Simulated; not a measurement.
# Single-point calculation, with input and output: GaCo

The run: single-point calculation of GaCo (P4/mmm, 2 atoms in the cell). Method and program: DFT, LDA, PAW with the program's default frozen-core files, scalar-relativistic, spin-polarised.

The structure derives from an entry of the Crystallography Open Database. It belongs to a series of runs on one base structure; here: stretched by +7 % along [0.0, 0.0, 1.0] at fixed volume; collinear moments without spin-orbit coupling, PAW files. Figures and captions count atoms from 1; the log counts them from 0 in places.

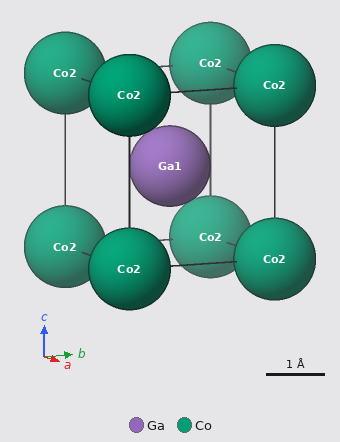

Figure 1. The input geometry (spheres-only view of the cell of the calculation, seen slightly off an axis; atoms are numbered from 1 in the order of the input).

Key numbers:

| quantity | value |
| --- | --- |
| outcome | converged |
| space group (tolerance 0.01 Å) | P4/mmm (123) |
| electrons treated | 30 |
| free energy | −8770.4111 eV |
| Fermi energy | 16.312 eV |
| net moment of the cell | 0.00 μB |
| integrated absolute moment | 0.00 μB |
| pressure | −12.92 GPa |
| largest force (length of the vector) | under 0.001 eV/Å |
| hardware | 4 threads of Arm Neoverse V2, 24 GiB of memory available, shared host |
| wall time | 2.5 s (CPU time 7.8 s) |
| peak memory | 0.34 GiB |

Remarks:

The program warns: some starting moments were not kept. The cell is under a tension of 12.9 GPa at this level, so it is not at its equilibrium volume.

Input:
```yaml
crystal:
  lattice:
    - [2.7822676153, 0.0, 0.0]
    - [0.0, 2.7822676153, 0.0]
    - [0.0, 0.0, 3.07946]
  atoms:
    - { symbol: Ga, position: [0.5, 0.5, 0.5] }
    - { symbol: Co, position: [0.0, 0.0, 0.0], spin: 2.0 }
magnetization:
  spin_polarized: true
kpoints:
  mp_grid: { grid: [9, 9, 8] }
scf:
  occupations: { method: fermi_dirac, width: 0.025 }
  lower_state_search: "off"
hamiltonian:
  xc: lda
  pseudopotentials: { kind: paw }
output:
  forces: true
  stress: true
  eigenvalues: true
```

Command:
```bash
dft run input.yaml --threads 4 --pin off --max-ram 7168MiB --backend cpu --events-out ev --progress --plain --runs-dir out
```

Log:
```
Engine: dft, aarch64-unknown-linux-gnu
Pseudopotentials: kind: paw
Pseudopotential: Ga, paw, valence charge 13, recommended cutoff 420 eV (normal), Ga.paw
Pseudopotential: Co, paw, valence charge 17, recommended cutoff 420 eV (normal), Co.paw
Functional definition: SPW92
  exchange = slater_x
  correlation = pw_c
Crystal: 2 atoms, lattice volume = 23.838 Å³
Basis set: ecut = 420 eV, 479 PW (Γ)
Bands: 20, of which v1, the nominal top of the filled ones, is band 15 counted from 1 (14 counted from 0)
Symmetry: 16 space group operations
Space group: P4/mmm (ITA 123), of the structure as read, at distance tolerance 2.9e-5 Å
Magnetic group: BNS 123.339 (UNI 999), of the structure as read, at distance tolerance 2.9e-5 Å
k-points: 75 of 648
Non-local potential: Ga, projectors of the file, l = 0: 2, l = 1: 2, l = 2: 3, l = 3: 1
Non-local potential: Co, projectors of the file, l = 0: 3, l = 1: 2, l = 2: 3, l = 3: 1
PAW form: soft (Blöchl's): semilocal exchange-correlation on the pseudo side does not see the compensation charge
PAW frozen core: Ga, regenerated for the run's functional, and the local potential with it (the file was generated under x = pbe(κ = 0.804, μ = 0.2195149727645171), c = pbe(β = 0.06672455060314922))
PAW frozen core: Co, regenerated for the run's functional, and the local potential with it (the file was generated under x = pbe(κ = 0.804, μ = 0.2195149727645171), c = pbe(β = 0.06672455060314922))
PAW one-centre angular grid: Ga, 590 points (default); XC on 64 Gauss nodes
PAW one-centre angular grid: Co, 590 points (default); XC on 64 Gauss nodes
Initial density: superposition of atomic densities (chi_scale 0.1, normalization cell)
Starting moments: Σ|m| = 2 μB on 1 of 2 sites
Initial wavefunctions: pseudopotential atomic-orbital guess
Functional: x = slater, c = lda
SCF iter   1: F=—  HF=-8770.692708 eV  |F-HF|=—  |Δ(HF+E_count)|=         —  Δρ=1.51e-1 (↑4.99e-2 ↓1.51e-1)  dr2=3.73e0  dr2_m=1.98e0  M=0.688 μB ∫|m|=0.905 μB  β_m=0.30  ethr=3.10e-3  ⟨swp⟩=5.0  Hψ=12693  notcnv=0
preconditioner: auto → none  [metal: Δε(μ)=0.012 eV  Ē_g=14.355 eV  σ=0.025 eV  W_gap=0.12  n_scr=6 (ndim 8)  ℏωp=35.7 eV  f_vac=0.000  D(μ)=1.61/eV (n_scr^D=18)  sad-step TF]
SCF iter   2: F=—  HF=-8770.374871 eV  |F-HF|=—  |Δ(HF+E_count)|=   3.18e-1  Δρ=7.90e-2 (↑7.90e-2 ↓5.40e-2)  dr2=4.36e-1  dr2_m=8.55e-1  M=0.754 μB ∫|m|=0.957 μB  β_m=0.30  ethr=3.10e-3  ⟨swp⟩=2.4  Hψ=5885  notcnv=0  defer=94
SCF iter   3: F=—  HF=-8770.278892 eV  |F-HF|=—  |Δ(HF+E_count)|=   9.60e-2  Δρ=6.17e-2 (↑6.17e-2 ↓5.87e-2)  dr2=1.51e-1  dr2_m=7.53e-1  M=0.600 μB ∫|m|=0.822 μB  β_m=0.30  ethr=1.45e-3  ⟨swp⟩=2.5  Hψ=5097  notcnv=0  defer=91
SCF iter   4: F=—  HF=-8770.266622 eV  |F-HF|=—  |Δ(HF+E_count)|=   1.23e-2  Δρ=5.41e-2 (↑5.41e-2 ↓4.68e-2)  dr2=9.67e-3  dr2_m=5.52e-1  M=0.520 μB ∫|m|=0.733 μB  β_m=0.30  ethr=5.02e-4  ⟨swp⟩=3.1  Hψ=5621  notcnv=0  defer=91
SCF iter   5: F=—  HF=-8770.307014 eV  |F-HF|=—  |Δ(HF+E_count)|=   4.04e-2  Δρ=4.59e-2 (↑4.59e-2 ↓4.32e-2)  dr2=2.52e-3  dr2_m=4.32e-1  M=0.446 μB ∫|m|=0.641 μB  β_m=0.30  ethr=3.22e-5  ⟨swp⟩=2.1  Hψ=6024  notcnv=0  defer=88
SCF iter   6: F=—  HF=-8770.334943 eV  |F-HF|=—  |Δ(HF+E_count)|=   2.79e-2  Δρ=3.74e-2 (↑3.74e-2 ↓3.51e-2)  dr2=1.63e-3  dr2_m=2.87e-1  M=0.418 μB ∫|m|=0.585 μB  β_m=0.30  ethr=8.40e-6  ⟨swp⟩=2.1  Hψ=5881  notcnv=0  defer=87
SCF iter   7: F=—  HF=-8770.352017 eV  |F-HF|=—  |Δ(HF+E_count)|=   1.71e-2  Δρ=3.07e-2 (↑3.05e-2 ↓3.07e-2)  dr2=6.88e-5  dr2_m=2.04e-1  M=0.380 μB ∫|m|=0.531 μB  β_m=0.30  ethr=5.45e-6  ⟨swp⟩=2.1  Hψ=4250  notcnv=0  defer=86
SCF iter   8: F=—  HF=-8770.364340 eV  |F-HF|=—  |Δ(HF+E_count)|=   1.23e-2  Δρ=2.71e-2 (↑2.65e-2 ↓2.71e-2)  dr2=7.00e-5  dr2_m=1.57e-1  M=0.337 μB ∫|m|=0.479 μB  β_m=0.30  ethr=2.29e-7  ⟨swp⟩=2.1  Hψ=5704  notcnv=0  defer=85
Mixer restart at iter 8: flushing history
spin-set hold released at iteration 8 (site moments contracting): the magnetisation degrees of freedom join the quasi-Newton model from the next iteration; the mixer history was flushed
SCF iter   9: F=—  HF=-8770.373710 eV  |F-HF|=—  |Δ(HF+E_count)|=   9.37e-3  Δρ=2.36e-2 (↑2.36e-2 ↓2.35e-2)  dr2=5.15e-5  dr2_m=1.21e-1  M=0.299 μB ∫|m|=0.432 μB  β_m=0.30  ethr=2.29e-7  ⟨swp⟩=2.1  Hψ=5605  notcnv=0  defer=84
SCF iter  10: F=—  HF=-8770.398145 eV  |F-HF|=—  |Δ(HF+E_count)|=   2.44e-2  Δρ=1.94e-2 (↑1.05e-2 ↓1.94e-2)  dr2=1.35e-2  dr2_m=4.86e-2  M=0.155 μB ∫|m|=0.251 μB  β_m=0.44  ethr=1.72e-7  ⟨swp⟩=2.9  Hψ=7070  notcnv=0  defer=84
SCF iter  11: F=—  HF=-8770.407714 eV  |F-HF|=—  |Δ(HF+E_count)|=   9.57e-3  Δρ=5.30e-3 (↑5.30e-3 ↓4.73e-3)  dr2=3.52e-3  dr2_m=4.16e-3  M=0.031 μB ∫|m|=0.054 μB  β_m=0.72  ethr=1.72e-7  ⟨swp⟩=3.0  Hψ=7604  notcnv=0  defer=75
SCF iter  12: F=—  HF=-8770.410063 eV  |F-HF|=—  |Δ(HF+E_count)|=   2.35e-3  Δρ=2.57e-3 (↑2.07e-3 ↓2.57e-3)  dr2=2.36e-5  dr2_m=1.17e-3  M=0.023 μB ∫|m|=0.039 μB  β_m=0.86  ethr=1.72e-7  ⟨swp⟩=2.3  Hψ=6397  notcnv=0  defer=80
SCF iter  13: F=—  HF=-8770.411192 eV  |F-HF|=—  |Δ(HF+E_count)|=   1.13e-3  Δρ=1.28e-3 (↑1.28e-3 ↓1.06e-3)  dr2=2.70e-4  dr2_m=6.08e-5  M=0.005 μB ∫|m|=0.009 μB  β_m=0.71  ethr=7.88e-8  ⟨swp⟩=2.6  Hψ=5720  notcnv=0  defer=79
SCF iter  14: F=—  HF=-8770.411080 eV  |F-HF|=—  |Δ(HF+E_count)|=   1.12e-4  Δρ=1.83e-4 (↑1.20e-4 ↓1.83e-4)  dr2=1.00e-6  dr2_m=4.72e-6  M=0.001 μB ∫|m|=0.001 μB  β_m=0.73  ethr=7.88e-8  ⟨swp⟩=2.0  Hψ=5194  notcnv=0  defer=79
SCF iter  15: F=—  HF=-8770.411082 eV  |F-HF|=—  |Δ(HF+E_count)|=   1.80e-6  Δρ=2.23e-5 (↑1.99e-5 ↓2.23e-5)  dr2=2.23e-8  dr2_m=8.46e-8  M=-0.000 μB ∫|m|=0.000 μB  β_m=0.80  ethr=3.33e-10  ⟨swp⟩=5.7  Hψ=14279  notcnv=0
iter 16 did not close the SCF: its close was put off for a magnetic moment that had not settled (scf_convergence_deferred on its scf_iter line)
SCF iter  16: F=-8770.411082 eV  HF=-8770.411082 eV  |F-HF|=7.18e-8  |Δ(HF+E_count)|=   5.72e-8  Δρ=1.19e-5 (↑1.12e-5 ↓1.19e-5)  dr2=2.66e-8  dr2_m=1.76e-8  M=0.000 μB ∫|m|=0.000 μB  β_m=0.70  ethr=7.44e-11  ⟨swp⟩=5.1  Hψ=12033  notcnv=0
iter 17 did not close the SCF: its close was put off for a magnetic moment that had not settled (scf_convergence_deferred on its scf_iter line)
SCF iter  17: F=-8770.411082 eV  HF=-8770.411082 eV  |F-HF|=1.65e-9  |Δ(HF+E_count)|=   2.16e-8  Δρ=7.76e-6 (↑7.56e-6 ↓7.76e-6)  dr2=5.25e-10  dr2_m=1.27e-8  M=0.000 μB ∫|m|=0.000 μB  β_m=0.75  ethr=7.44e-11  ⟨swp⟩=2.1  Hψ=10087  notcnv=0
iter 18 did not close the SCF: its close was put off for a magnetic moment that had not settled (scf_convergence_deferred on its scf_iter line)
SCF iter  18: F=-8770.411082 eV  HF=-8770.411082 eV  |F-HF|=2.18e-10  |Δ(HF+E_count)|=   4.34e-9  Δρ=2.11e-6 (↑1.53e-6 ↓2.11e-6)  dr2=6.98e-11  dr2_m=7.12e-10  M=0.000 μB ∫|m|=0.000 μB  β_m=0.74  ethr=1.75e-12  ⟨swp⟩=1.0  Hψ=8732  notcnv=0
SCF iter  19: F=-8770.411082 eV  HF=-8770.411082 eV  |F-HF|=1.46e-11  |Δ(HF+E_count)|=  4.07e-10  Δρ=4.63e-7 (↑4.63e-7 ↓1.86e-7)  dr2=2.27e-11  dr2_m=1.75e-11  M=0.000 μB ∫|m|=0.000 μB  ethr=1.00e-12  ⟨swp⟩=1.0  Hψ=8156  notcnv=0
WARN: the starting moments were not kept: the SCF closed with an absolute magnetisation of 5.6e-6 μB, where they sum to 2 μB in size (1 site). That is at most 0.1 of that sum. Measured as dr2_m measures the in/out step, that magnetisation stands 5.1e-11 eV from none, at or under the dr2_threshold of 1.0e-7 eV: it is no larger than a step whose dr2_m would equal this threshold. The system may hold no moment; this SCF shows only that its start led to no more than that. To try another start: raise the starting moments (crystal.atoms[].spin, magnetization.per_species, magnetization.initial_magnetization, or on a non-collinear deck that types none of these the spinor_matrix: blocks that start its atoms; where the total moment is fixed, keep their sum and leave initial_magnetization as it is; typed ones take the place of any that the run laid by itself, positive ones on a crystal's lanthanoids without a Hubbard term where scf.initial_density.shell_occupations: [] is typed) or, if the notice of its spin-set hold's release reads "site moments contracting" or "site moments show no strong build", lengthen the hold (scf.mixing.spin_hold: { on: { confirm: 4 } }). Each may lead to a state that holds a moment. A second SCF, from the converged charge density, with the starting moments and any scf.initial_density.shell_occupations laid on it anew, would have followed, and was not run: the deck does not ask for one (magnetization.retry_lost_moments is false, the default). To let it run, set magnetization.retry_lost_moments: true and run the deck again, where that key's refused combinations let it; where memory then withholds it, that run's warning says so.
SCF 1 converged in 19 iterations: F = -8770.411082 eV  dr2 = 2.27e-11
  greatest PAW one-centre occupation: 1.002 electrons in one spin orbital (limit 2), on the Co atom at site 1 (counted from 0), in its partial waves of l = 1
```

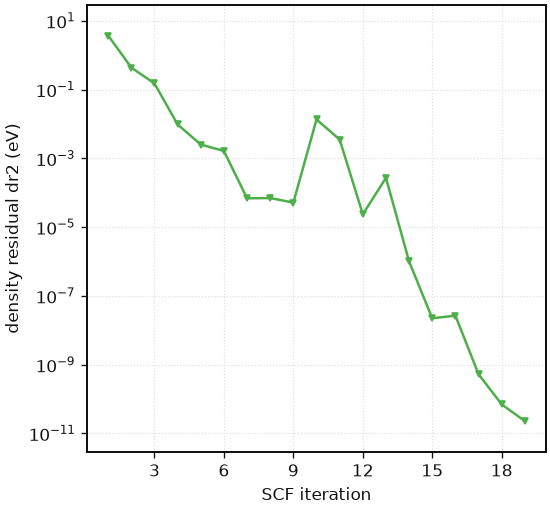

Figure 2. Convergence of the self-consistent field: density residual dr2 against the SCF iteration. The residual falls unevenly and jumps up by a factor of two or more 2 times on the way down.

```
SCF converged after 19 iterations
Magnetization: 0.0000 μB (15.0000 up, 15.0000 down)
Absolute magnetization: 0.0000 μB (∫|ρ↑−ρ↓|, with the PAW one-centre terms)
Spin contamination: 0.0000 ħ² per cell (⟨S²⟩ above its minimum at these occupations)
Per-site moments (μB) at R_I (Å): [(-4.6854037013016324e-7, 1.0305299373048409), (3.948696537933145e-6, 1.0305299373048409)]
Free energy (F): -8770.411082 eV
Harris-Foulkes:  -8770.411082 eV  (|F-HF|=1.46e-11)
Internal energy: -8770.409291 eV  (E = F + TS)
E sigma→0 (E₀):  -8770.410187 eV
Entropy (-TS):   -0.001791 eV (-0.895 meV/atom)
Fermi energy:    16.311524 eV
--- Per-component energies (eV) ---
  E_band       = -225.322954
  E_kinetic    = 574.074041
  E_local      = -4493.100583  (includes V_loc(G=0)·N_el)
  E_nonlocal   = 891.570658
  E_hartree    = 1988.592310
  E_xc         = -227.410866
  E_vxc        = -264.557311  (∫ρ·V_xc dr)
  E_paw        = -3369.467202  (= ΣΔE_a)
  E_vpaw       = -910.494605  (= ΣTr[D̂ρ^β])
  E_aug_tail   = -0.000103  (compensation charges beyond the density's cutoff)
  E_ewald      = -4136.814277
  E_core_change = 2.146731  (= ΣΔE_core)
  E_smearing   = -0.001791  (= −TS)
  E_closure    = -0.000000  (closes the sum)
  Σ components = -8770.411082   (vs F -8770.411082, Δ=0.00e0)
--- Forces (eV/Å), atoms counted from 1 ---
  atom   1  Ga     0.00000000    -0.00000000    -0.00000000
  atom   2  Co    -0.00000000     0.00000000     0.00000000
  max |Σ_I F_I| component: 7.89e-30 eV/Å
--- Stress (GPa, compression-positive) ---
      -11.482827      -0.000000      -0.000000
       -0.000000     -11.482827      -0.000000
       -0.000000      -0.000000     -15.791738
  P = ⅓ Tr σ = -12.9191 GPa (-129.191 kbar)
--- Band table (eV; the first three rows and the last of 150) ---
  k-point 0 ↑: bands = ["-77.3559", "-41.0958", "-41.0518", "-41.0518", "1.1889", "1.2905", "1.5933", "1.5933", "1.6305", "4.3860", "13.9068", "13.9218", "15.7385", "15.7385", "16.0030", "19.4155", "22.8515", "22.8515", "25.8545", "28.3764"]
  k-point 1 ↑: bands = ["-77.3558", "-41.0986", "-41.0516", "-41.0516", "1.1941", "1.3143", "1.5869", "1.5869", "1.6323", "4.6445", "13.7086", "13.9381", "15.6100", "15.6100", "16.0020", "18.1033", "23.2778", "23.2778", "27.7838", "28.3927"]
  k-point 2 ↑: bands = ["-77.3554", "-41.1051", "-41.0512", "-41.0512", "1.2070", "1.3699", "1.5714", "1.5714", "1.6367", "5.4110", "12.7089", "13.9779", "15.3312", "15.3312", "15.9994", "16.5719", "24.4391", "24.4391", "28.4388", "29.9077"]
  k-point 74 ↓: bands = ["-77.3463", "-41.1032", "-41.1000", "-41.1000", "1.2901", "1.3607", "1.3653", "1.7367", "1.7811", "12.1271", "12.5099", "12.5191", "16.1002", "16.3021", "17.2880", "19.3443", "19.3671", "20.7036", "20.9815", "22.3875"]
```
